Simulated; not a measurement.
## AlPt: single-point calculation

The run: single-point calculation of AlPt (P2₁3, 8 atoms in the cell). Method and program: DFT r2SCAN, scalar-relativistic, plane waves, PAW, no spin polarisation.

The structure derives from a Materials Project entry. It belongs to a series of runs on one base structure; here: the database's cell and atoms. Figures and captions count atoms from 1; the log counts them from 0 in places.

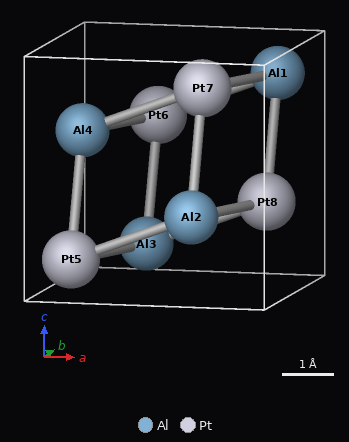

Fig. 1: The structure (ball-and-stick view of the cell of the calculation, seen slightly off an axis; atoms are numbered from 1 in the order of the input). An atom can appear more than once, as a periodic image.

### Input
```yaml
crystal:
  lattice:
    - [4.87893207, 0.0, 0.0]
    - [0.0, 4.87893207, 0.0]
    - [0.0, 0.0, 4.87893207]
  atoms:
    - { symbol: Al, position: [0.8440321, 0.8440321, 0.8440321] }
    - { symbol: Al, position: [0.6559679, 0.1559679, 0.3440321] }
    - { symbol: Al, position: [0.3440321, 0.6559679, 0.1559679] }
    - { symbol: Al, position: [0.1559679, 0.3440321, 0.6559679] }
    - { symbol: Pt, position: [0.15506306, 0.15506306, 0.15506306] }
    - { symbol: Pt, position: [0.34493694, 0.84493694, 0.65506306] }
    - { symbol: Pt, position: [0.65506306, 0.34493694, 0.84493694] }
    - { symbol: Pt, position: [0.84493694, 0.65506306, 0.34493694] }
basis:
  ecutwfc: 500
kpoints:
  mp_grid: { grid: [8, 8, 8] }
hamiltonian:
  xc: r2scan
scf:
  occupations: { method: gaussian, width: 0.1 }
output:
  forces: true
  stress: true
  eigenvalues: true
  populations: true
```

Launched with:
```bash
dft run input.yaml --threads 2 --pin off --max-ram 5120MiB --backend cpu --events-out ev --progress --plain --runs-dir out
```

### Log
```
Engine: dft, x86_64-unknown-linux-gnu
Pseudopotentials: kind: paw
Pseudopotential: Al, paw, valence charge 3, recommended cutoff 500 eV (meta_gga), Al.paw
Pseudopotential: Pt, paw, valence charge 18, recommended cutoff 500 eV (meta_gga), Pt.paw
Functional definition: r2SCAN
  parameter k0 = 0.174
  parameter k1 = 0.065
  parameter a1 = 4.9479
  exchange = r2scan_x(k0 = k0, k1 = k1, a1 = a1)
  correlation = r2scan_c
Crystal: 8 atoms, lattice volume = 116.138 Å³
Basis set: ecut = 500 eV, 2945 PW (Γ), exchange–correlation on 144×144×144 points (64 copies of the dense FFT grid, shifted against one another)
Bands: 51, of which v1, the nominal top of the filled ones, is band 42 counted from 1 (41 counted from 0)
Symmetry: 12 space group operations
Space group: P213 (ITA 198), of the structure as read, at distance tolerance 4.9e-5 Å
k-points: 45 of 512 (time reversal used)
Non-local potential: Al, projectors of the file, l = 0: 2, l = 1: 2, l = 2: 1
Non-local potential: Pt, projectors of the file, l = 0: 3, l = 1: 2, l = 2: 2, l = 3: 1
PAW form: soft (Blöchl's): semilocal exchange-correlation on the pseudo side does not see the compensation charge
PAW frozen core: Al, regenerated for the run's functional (the file was generated under x = pbe(κ = 0.804, μ = 0.2195149727645171), c = pbe(β = 0.06672455060314922))
PAW frozen core: Pt, regenerated for the run's functional (the file was generated under x = pbe(κ = 0.804, μ = 0.2195149727645171), c = pbe(β = 0.06672455060314922))
PAW one-centre angular grid: Al, 302 points (default); XC on 160 Gauss nodes
PAW one-centre angular grid: Pt, 590 points (default); XC on 160 Gauss nodes
Initial density: superposition of atomic densities (neutral atoms: chi_scale 0, normalization atom), corrected by the library's trained network
Initial wavefunctions: pseudopotential atomic-orbital guess
Functional: x = r2scan, c = r2scan; τ floored in thin density (d = 2e-4 eV/Å³)
SCF iter   1: F=—  HF=-52317.660715 eV  |F-HF|=—  |Δ(HF+E_count)|=         —  Δρ=1.47e-2  dr2=3.71e-1  dr2_τ=1.12e-1  ethr=1.77e-3  ⟨swp⟩=7.6  Hψ=9531  notcnv=0  defer=14
preconditioner: auto → Kerker (q_TF=auto, 2.585 Å⁻¹)  [metal: Δε(μ)=0.020 eV  Ē_g=8.651 eV  σ=0.100 eV  W_gap=0.12  n_scr=32 (ndim 8)  ℏωp=24.8 eV  f_vac=0.000  D(μ)=1.98/eV (n_scr^D=6)]
SCF iter   2: F=—  HF=-52317.681532 eV  |F-HF|=—  |Δ(HF+E_count)|=   2.08e-2  Δρ=5.11e-3  dr2=3.97e-2  dr2_τ=9.14e-3  ethr=4.42e-4  ⟨swp⟩=2.7  Hψ=3944  notcnv=0  defer=120
SCF iter   3: F=—  HF=-52317.678331 eV  |F-HF|=—  |Δ(HF+E_count)|=   3.20e-3  Δρ=2.38e-3  dr2=5.87e-3  dr2_τ=1.73e-4  ethr=4.72e-5  ⟨swp⟩=2.2  Hψ=3193  notcnv=0  defer=120
SCF iter   4: F=—  HF=-52317.677670 eV  |F-HF|=—  |Δ(HF+E_count)|=   6.61e-4  Δρ=4.45e-4  dr2=2.74e-4  dr2_τ=1.57e-5  ethr=6.99e-6  ⟨swp⟩=2.2  Hψ=3506  notcnv=0  defer=120
SCF iter   5: F=—  HF=-52317.677680 eV  |F-HF|=—  |Δ(HF+E_count)|=   1.01e-5  Δρ=1.02e-4  dr2=8.48e-6  dr2_τ=1.17e-6  ethr=3.26e-7  ⟨swp⟩=2.0  Hψ=3349  notcnv=0  defer=120
SCF iter   6: F=—  HF=-52317.677672 eV  |F-HF|=—  |Δ(HF+E_count)|=   8.03e-6  Δρ=3.38e-5  dr2=1.35e-6  dr2_τ=7.45e-8  ethr=1.01e-8  ⟨swp⟩=2.0  Hψ=3349  notcnv=0  defer=120
SCF iter   7: F=—  HF=-52317.677673 eV  |F-HF|=—  |Δ(HF+E_count)|=   1.58e-6  Δρ=1.03e-5  dr2=1.59e-7  dr2_τ=3.37e-9  ethr=1.61e-9  ⟨swp⟩=2.0  Hψ=3349  notcnv=0  defer=120
SCF iter   8: F=-52317.677674 eV  HF=-52317.677674 eV  |F-HF|=6.84e-10  |Δ(HF+E_count)|=   2.73e-7  Δρ=2.87e-6  dr2=1.19e-8  dr2_τ=6.40e-10  ethr=1.19e-10  ⟨swp⟩=9.9  Hψ=9502  notcnv=0
SCF 1 converged in 8 iterations: F = -52317.677674 eV  dr2 = 1.19e-8
  greatest PAW one-centre occupation: 1.000 electrons in one spin orbital (limit 2), on the Pt atom at site 7 (counted from 0), in its partial waves of l = 0
```

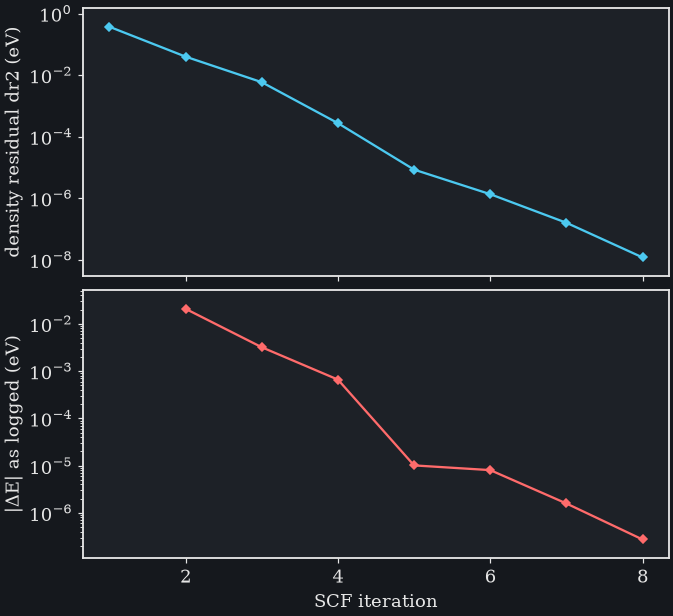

Fig. 2: Convergence of the self-consistent field: density residual dr2 and size of the energy change against the SCF iteration. The residual falls at every step.

```
SCF converged after 8 iterations
Free energy (F): -52317.677674 eV
Harris-Foulkes:  -52317.677674 eV  (|F-HF|=6.84e-10)
Internal energy: -52317.669499 eV  (E = F + TS)
E sigma→0 (E₀):  -52317.673587 eV
Entropy (-TS):   -0.008174 eV (-1.022 meV/atom)
Fermi energy:    16.625635 eV
--- Per-component energies (eV) ---
  E_band       = -945.108396
  E_kinetic    = 2660.446082
  E_local      = -8694.622204  (includes V_loc(G=0)·N_el)
  E_nonlocal   = 838.580832
  E_hartree    = 3426.961257
  E_xc         = -1157.399678
  E_vxc        = -1493.097330  (∫ρ·V_xc dr)
  E_paw        = -39811.676050  (= ΣΔE_a)
  E_vpaw       = -1204.916212  (= ΣTr[D̂ρ^β])
  E_aug_tail   = 0.000605  (compensation charges beyond the density's cutoff)
  E_vtau       = 94.586418  (kinetic-family band-sum trace: ∫τ·v_τ [+ j·A + Jᵃ·Aᵃ] dr)
  E_ewald      = -9578.793935
  E_core_change = -1.166410  (= ΣΔE_core)
  E_smearing   = -0.008174  (= −TS)
  E_closure    = 0.000000  (closes the sum)
  Σ components = -52317.677674   (vs F -52317.677674, Δ=0.00e0)
--- Forces (eV/Å), atoms counted from 1 ---
  atom   1  Al     0.00321676     0.00321676     0.00321676
  atom   2  Al    -0.00321676    -0.00321676     0.00321676
  atom   3  Al     0.00321676    -0.00321676    -0.00321676
  atom   4  Al    -0.00321676     0.00321676    -0.00321676
  atom   5  Pt    -0.00601878    -0.00601878    -0.00601878
  atom   6  Pt     0.00601878     0.00601878    -0.00601878
  atom   7  Pt    -0.00601878     0.00601878     0.00601878
  atom   8  Pt     0.00601878    -0.00601878     0.00601878
  max |Σ_I F_I| component: 1.16e-16 eV/Å
--- Stress (GPa, compression-positive) ---
       -0.067710      -0.000000       0.000000
       -0.000000      -0.067710      -0.000000
        0.000000      -0.000000      -0.067710
  P = ⅓ Tr σ = -0.0677 GPa (-0.677 kbar)
--- Band table (eV; the first three rows and the last of 45) ---
  k-point 0: bands = ["-84.1364", "-84.1291", "-84.1291", "-84.1291", "-37.8396", "-37.8396", "-37.8396", "-37.7899", "-37.7899", "-37.7899", "-37.7749", "-37.7362", "-37.7362", "-37.7093", "-37.7093", "-37.7093", "4.8967", "9.4123", "9.4123", "9.4123", "10.9266", "10.9266", "10.9266", "11.4412", "11.4412", "11.4412", "11.8524", "12.3348", "12.3348", "12.4044", "12.4044", "12.4044", "13.3581", "13.3581", "13.3581", "14.4319", "14.4319", "14.7824", "14.7824", "14.7824", "16.4091", "16.4091", "16.4091", "21.1663", "21.1663", "21.1663", "21.2439", "21.2439", "21.6106", "22.1688", "22.1688"]
  k-point 1: bands = ["-84.1362", "-84.1299", "-84.1290", "-84.1285", "-37.8451", "-37.8405", "-37.8320", "-37.7994", "-37.7925", "-37.7779", "-37.7766", "-37.7354", "-37.7339", "-37.7111", "-37.7109", "-37.7087", "5.0180", "9.0988", "9.4404", "9.5452", "10.7760", "10.8683", "11.0334", "11.2504", "11.3960", "11.7932", "11.9726", "12.0348", "12.0823", "12.2772", "12.5495", "12.7301", "13.2489", "13.3795", "13.5989", "14.3540", "14.3761", "14.3980", "14.7481", "15.2709", "15.9801", "16.3056", "17.2572", "20.2208", "20.5261", "20.6841", "20.7164", "21.2248", "21.5893", "22.1748", "22.3871"]
  k-point 2: bands = ["-84.1356", "-84.1310", "-84.1288", "-84.1282", "-37.8482", "-37.8428", "-37.8233", "-37.8049", "-37.7986", "-37.7813", "-37.7647", "-37.7337", "-37.7283", "-37.7152", "-37.7138", "-37.7095", "5.3767", "8.4652", "9.5032", "9.6253", "10.5289", "10.7662", "11.1857", "11.3468", "11.3545", "11.7550", "11.7813", "12.0152", "12.0666", "12.4793", "12.5986", "13.0303", "13.2110", "13.4279", "13.8961", "14.0221", "14.2314", "14.2514", "14.8968", "15.1175", "16.0277", "16.1679", "18.1341", "19.4263", "19.5405", "20.0430", "20.2110", "21.3007", "21.8447", "22.0789", "22.5501"]
  k-point 44: bands = ["-84.1309", "-84.1309", "-84.1309", "-84.1309", "-37.8366", "-37.8366", "-37.8366", "-37.8366", "-37.7690", "-37.7690", "-37.7690", "-37.7690", "-37.7110", "-37.7110", "-37.7110", "-37.7110", "8.9272", "8.9272", "8.9272", "8.9272", "10.3566", "10.3566", "10.3566", "10.3566", "11.5708", "11.5708", "11.5708", "11.5708", "12.0683", "12.0683", "12.0683", "12.0683", "13.7655", "13.7655", "13.7655", "13.7655", "14.0196", "14.0196", "14.0196", "14.0196", "15.7874", "15.7874", "15.7874", "15.7874", "23.7317", "23.7317", "23.7317", "23.7317", "24.2368", "24.2368", "24.2368"]
--- Löwdin populations: 8 sites ---
  site symbol       q [e]
     0     Al      3.1513
     1     Al      3.1513
     2     Al      3.1513
     3     Al      3.1513
     4     Pt     17.6963
     5     Pt     17.6963
     6     Pt     17.6963
     7     Pt     17.6963
  spilling = 0.007261 (of n_electrons = 84.000000)
```

### File populations.tsv
```
# site	symbol	l	j	q
# orbitals = lowdin
# n_electrons = 84.000000
# spilling = 0.007261
0	Al	0_3S	-	0.869024
0	Al	1_3P	-	2.282233
1	Al	0_3S	-	0.869024
1	Al	1_3P	-	2.282233
2	Al	0_3S	-	0.869024
2	Al	1_3P	-	2.282233
3	Al	0_3S	-	0.869024
3	Al	1_3P	-	2.282233
4	Pt	0_5S	-	1.944532
4	Pt	0_6S	-	0.681421
4	Pt	1_5P	-	5.984453
4	Pt	2_5D	-	9.085856
5	Pt	0_5S	-	1.944532
5	Pt	0_6S	-	0.681421
5	Pt	1_5P	-	5.984453
5	Pt	2_5D	-	9.085856
6	Pt	0_5S	-	1.944532
6	Pt	0_6S	-	0.681421
6	Pt	1_5P	-	5.984453
6	Pt	2_5D	-	9.085856
7	Pt	0_5S	-	1.944532
7	Pt	0_6S	-	0.681421
7	Pt	1_5P	-	5.984453
7	Pt	2_5D	-	9.085856
```

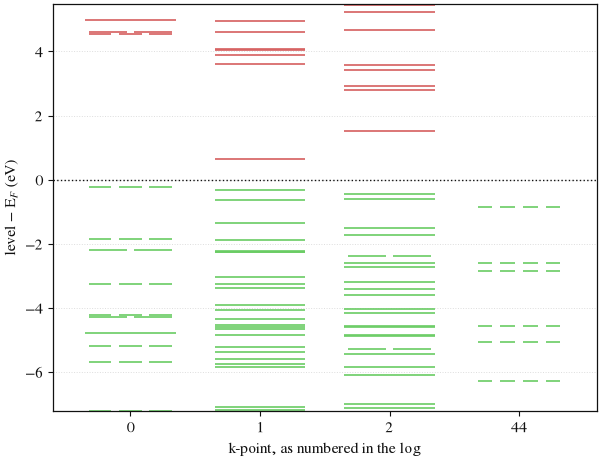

Fig. 3: Kohn–Sham levels near the Fermi level (dotted) at the few k-points that the log prints; levels within 0.02 eV of each other stand side by side. The system is metallic on the full mesh.

### Results in brief

| quantity | value |
| --- | --- |
| outcome | converged |
| space group (tolerance 0.01 Å) | P2₁3 (198) |
| electrons treated | 84 |
| free energy | −52317.6777 eV |
| Fermi energy | 16.626 eV |
| gap on the k-point mesh | none (metallic) |
| pressure | −0.07 GPa |
| largest force (length of the vector) | 0.010 eV/Å |
| hardware | 2 threads of Intel Xeon @ 2.50GHz (Skylake/Cascade Lake), 192 GiB of memory available, shared host |
| wall time | 45 s (CPU time 84 s) |
| peak memory | 0.71 GiB |

### Notes

Spin–orbit coupling is left out, which matters for Pt.
